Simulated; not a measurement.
# LaZrN2: from a guess to a relaxed structure

Aim: relax a trial structure of LaZrN2 and see where it ends.

Program: an electronic-structure code. Level of theory: DFT PBE, scalar-relativistic, plane waves, PAW. These are calculated values, not measurements.

## Step 1: The structure to begin with

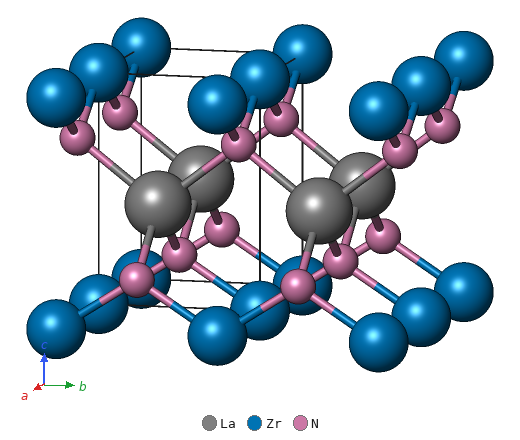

The starting structure, seen slightly off an axis (lanthanum grey, zirconium blue, nitrogen pink). 2×2×1 cells are drawn. Atoms on the faces are drawn again on the opposite ones.

Structure file:

```cif
data_structure
_symmetry_space_group_name_H-M 'P-4m2'
_symmetry_Int_Tables_number 115
_cell_length_a 3.7581
_cell_length_b 3.7581
_cell_length_c 5.2779
_cell_angle_alpha 90.000
_cell_angle_beta 90.000
_cell_angle_gamma 90.000
_cell_volume 74.54
loop_
_atom_site_label
_atom_site_type_symbol
_atom_site_symmetry_multiplicity
_atom_site_Wyckoff_symbol
_atom_site_fract_x
_atom_site_fract_y
_atom_site_fract_z
_atom_site_occupancy
La1 La 1 c 0.50000 0.50000 0.50000 1
Zr1 Zr 1 a 0.00000 0.00000 0.00000 1
N1 N 2 g 0.00000 0.50000 0.22706 1
```

The cell is invented: species swapped into a database cell of ZnSnP2 (P-4m2, No. 115), with Zr on the Zn sites, La on the Sn sites and N on the P sites. Lengths come from tabulated atomic sizes and are only a guess.

## Step 2: The guess as it stands, on a coarse mesh

input.yaml

```yaml
crystal:
  lattice:
    - [3.75807451, 0.0, 0.0]
    - [0.0, 3.75807451, 0.0]
    - [0.0, 0.0, 5.27793147]
  atoms:
    - { symbol: La, position: [0.5, 0.5, 0.5] }
    - { symbol: Zr, position: [0.0, 0.0, 0.0] }
    - { symbol: "N", position: [0.0, 0.5, 0.22706439] }
    - { symbol: "N", position: [0.5, 0.0, 0.77293561] }
basis:
  ecutwfc: 420
kpoints:
  mp_grid: { grid: [4, 4, 4] }
hamiltonian:
  xc: pbe
scf:
  occupations: { method: gaussian, width: 0.1 }
  lower_state_search: "off"
output:
  forces: true
  stress: true
  eigenvalues: true
```

Started as:

```sh
> dft run input.yaml --threads 1 --pin off --max-ram 2560MiB --backend cpu --events-out ev --progress --plain --runs-dir out
```

The log of the run, cut to the lines that bear on the results:

```text
Warning: RAYON_NUM_THREADS=1 ignored (pool sized by the plan → 1); use --threads N
[...]
Pseudopotentials: kind: paw
Pseudopotential: La, paw, valence charge 11, recommended cutoff 420 eV (normal), La.paw
Pseudopotential: Zr, paw, valence charge 12, recommended cutoff 420 eV (normal), Zr.paw
Pseudopotential: N, paw, valence charge 5, recommended cutoff 420 eV (normal), N.paw
Functional definition: PBE
[...]
Crystal: 4 atoms, lattice volume = 74.541 Å³
Basis set: ecut = 420 eV, 1465 PW (Γ), exchange–correlation on 54×54×72 points (8 copies of the dense FFT grid, shifted against one another)
Bands: 21, of which v1, the nominal top of the filled ones, is band 17 counted from 1 (16 counted from 0)
Symmetry: 8 space group operations
[...]
SCF converged after 8 iterations
Free energy (F): -11206.587407 eV
[...]
E sigma→0 (E₀):  -11206.578672 eV
Entropy (-TS):   -0.017470 eV (-4.368 meV/atom)
Fermi energy:    11.826051 eV
[...]
--- Forces (eV/Å), atoms counted from 1 ---
  atom   1  La     0.00000000     0.00000000     0.00000000
  atom   2  Zr    -0.00000000    -0.00000000     0.00000000
  atom   3  N      0.00000000    -0.00000000    -1.73632398
  atom   4  N      0.00000000    -0.00000000     1.73632398
[...]
--- Stress (GPa, compression-positive) ---
       -1.553339       0.000000       0.000000
        0.000000      -1.553339      -0.000000
        0.000000      -0.000000       2.027053
  P = ⅓ Tr σ = -0.3599 GPa (-3.599 kbar)
--- Band table (eV; the first three rows and the last of 18) ---
[... band rows left out ...]
[...]
```

Wall time 5.3 s (1 thread of Intel Xeon at 2.70GHz, shared host); peak memory 0.35 GiB.

From the probe: pressure -0.4 GPa, largest force 1.74 eV/Å, gap on this mesh none (metal). A guess like this is first relaxed loosely on the coarse mesh.

[end of part 1 of 4]
